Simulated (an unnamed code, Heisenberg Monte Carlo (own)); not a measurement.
# Two sublattices by hand: the ordering temperature of MnNi3

MnNi3 holds two kinds of magnetic site. Work out the mean-field ordering temperature by hand from the computed couplings, and check the program's value.

Calculated with the unnamed code; PBE; plane-wave spin-polarised DFT, collinear, PAW, exchange couplings from one run's states; PAW set soft_1.

## 1. The structure

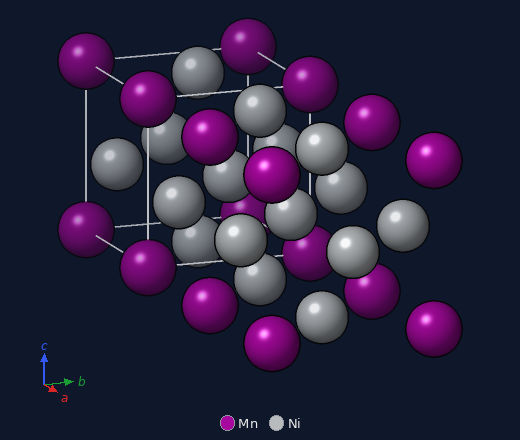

The starting structure, seen slightly off an axis (manganese purple, nickel light grey). 3×1×1 cells are drawn. Some periodic images of atoms are drawn too.

## 2. Given

input.yaml

```yaml
crystal:
  lattice:
    - [3.593, 0.0, 0.0]
    - [0.0, 3.593, 0.0]
    - [0.0, 0.0, 3.593]
  atoms:
    - { symbol: Mn, position: [0.0, 0.0, 0.0], spin: 3.2 }
    - { symbol: Ni, position: [0.0, 0.5, 0.5], spin: 0.6 }
    - { symbol: Ni, position: [0.5, 0.0, 0.5], spin: 0.6 }
    - { symbol: Ni, position: [0.5, 0.5, 0.0], spin: 0.6 }
magnetization:
  spin_polarized: true
kpoints:
  mp_grid: { grid: [8, 8, 8] }
  band_path:
    path:
      - [0.0, 0.0, 0.0]
      - [0.0, 0.5, 0.0]
      - [0.5, 0.5, 0.0]
      - [0.0, 0.0, 0.0]
      - [0.5, 0.5, 0.5]
      - [0.0, 0.5, 0.0]
      - [0.5, 0.5, 0.5]
    npoints: 11
hamiltonian:
  xc: pbe
  pseudopotentials: { kind: paw, paw: { folder: soft_1 } }
scf:
  occupations: { method: fermi_dirac, width: 0.05 }
  lower_state_search: "off"
output:
  write_bands: true
  eigenstates:
    nscf_kmesh: { grid: [10, 10, 10] }
    top_band: c70
    exchange_couplings: { magnetic: [{ species: Mn }, { species: Ni }] }
checkpoint:
  read: ground.run
```

The run is started by

```bash
$ dft run input.yaml --threads 4 --pin off --max-ram 8192MiB --backend cpu --events-out ev --progress --plain --runs-dir out
```

Numbers of over 12 decimals in the logs are rounded to 6 here.

Output:

```text
[...]
k-point 0 ↑: bands = [... 31 lower, 16.5913, 16.8088, 16.8088, 17.1571, 17.1571, 17.1571, 19.4662, 19.4662, ... 6 higher]
  k-point 1 ↑: bands = [... 31 lower, 16.5914, 16.7191, 16.7531, 16.8873, 16.8873, 17.1565, 18.5548, 20.0822, ... 6 higher]
  k-point 2 ↑: bands = [... 31 lower, 16.4617, 16.5160, 16.5160, 16.5918, 16.6230, 16.9471, 17.1551, 21.3711, ... 6 higher]
  k-point 34 ↓: bands = [... 31 lower, 16.9896, 17.3079, 17.3079, 17.3079, 18.6820, 18.6820, 18.6820, 19.4207, ... 6 higher]
[key lines of the parts left out:]
SCF converged after 2 iterations
Magnetization: 4.9910 μB (36.9955 up, 32.0045 down)
Free energy (F): -21418.441397 eV
Fermi energy:    17.046579 eV
```

The job ended after 6.8 min (4 threads of Intel Xeon Platinum 8259CL at 2.50GHz (Skylake/Cascade Lake), shared host; peak memory 2 GiB).

This run about the ferromagnetic state, at constrained moments, gave the couplings below, with E = −Σ J_ij e_i·e_j over ordered pairs of unit vectors. The magnetic atoms fall into two kinds: Mn(A) (Mn1) and Ni(B) (Ni2, Ni3 and Ni4). For one atom of each kind the table lists the shells whose term z × |J| reaches 5 % of the larger total from either end (a cut chosen so that the result stays within 4 % of the full sum); s is +1 for parallel and −1 for opposed moments in this state.

| from | to | distance (Å) | z | s | J (meV) | z s J (meV) |
| --- | --- | --- | --- | --- | --- | --- |
| Mn(A) | Mn(A) | 3.59 | 6 | +1 | 5.15 | 30.9 |
| Mn(A) | Mn(A) | 6.22 | 8 | +1 | 1.41 | 11.3 |
| Mn(A) | Ni(B) | 2.54 | 12 | +1 | 8.41 | 101 |
| Mn(A) | Ni(B) | 4.40 | 24 | +1 | 0.672 | 16.1 |
| Ni(B) | Mn(A) | 2.54 | 4 | +1 | 8.41 | 33.6 |
| Ni(B) | Mn(A) | 4.40 | 8 | +1 | 0.672 | 5.38 |
| Ni(B) | Ni(B) | 2.54 | 8 | +1 | 4.22 | 33.8 |

## 3. The molecular fields

Let m_A and m_B be the thermal means along each atom's own direction. Each pair counts twice, so an atom of kind a feels h_a = 2 Σ_b M_ab m_b, with M_ab the sum of z s J from a to the atoms of kind b. For classical unit spins m_a ≈ h_a/(3 k_BT) near the transition, so order sets in where k_BT = (2/3) λ, with λ the largest eigenvalue of M.

| M (meV) | to Mn(A) | to Ni(B) |
| --- | --- | --- |
| from Mn(A) | 42.18 | 117.0 |
| from Ni(B) | 39.02 | 33.76 |

λ = (M_AA + M_BB)/2 + √[((M_AA − M_BB)/2)² + M_AB M_BA] = 37.97 + √[(4.210)² + 4567] = 106 meV, so T = 2 × 105.7 / (3 × 0.08617) = 818 K. The program, with all shells, gives 816 K.

## 4. Results

- largest eigenvalue of M: 106 meV
- mean-field temperature by hand: 818 K
- mean-field temperature of the program: 816 K

What this shows: The 2 × 2 matrix gives a mean-field temperature of 818 K, 0.22 % from the program's value. The eigenvector has m_B/m_A = 0.54: just below the transition Mn(A) carries the larger order. With fluctuations the other estimates are 661 K by Tyablikov, 632 K by Monte Carlo (own code), smoothed heat-capacity peak and 696 K by its susceptibility peak.

To bear in mind: On simple test lattices, Monte Carlo cells of this size put the heat-capacity peak about 5 % under the transition. This exercise is set only for crystals whose listed pairs give the program's mean-field value within 4 %, so that agreement is no test of the method. Temperatures are for classical spins of fixed length. Moments collapsed or turned in other starts, so a Heisenberg model is a rough guide here. The cell is a database entry; whether it is the phase that this substance takes at low temperature was not checked, so the results belong to this structure alone. The program's own search for lower states was off in the run that this rests on.

[Logs and program files are shortened in this print: banners, set-up blocks, solver, clock and traceback lines can be left out without a mark of their own.]

[Logs are printed without paths, hosts, clocks, repeated set-up lines and the standing remarks that a program may print on its own settings, such as how far it seeks lower states.]

[Hosts, paths, dates, database ids (printed as entryN), source tags and the programs' standing remarks are cut or masked in the printed files.]

[Where a cell is said to come from a database of computed structures, the database is the Materials Project.]
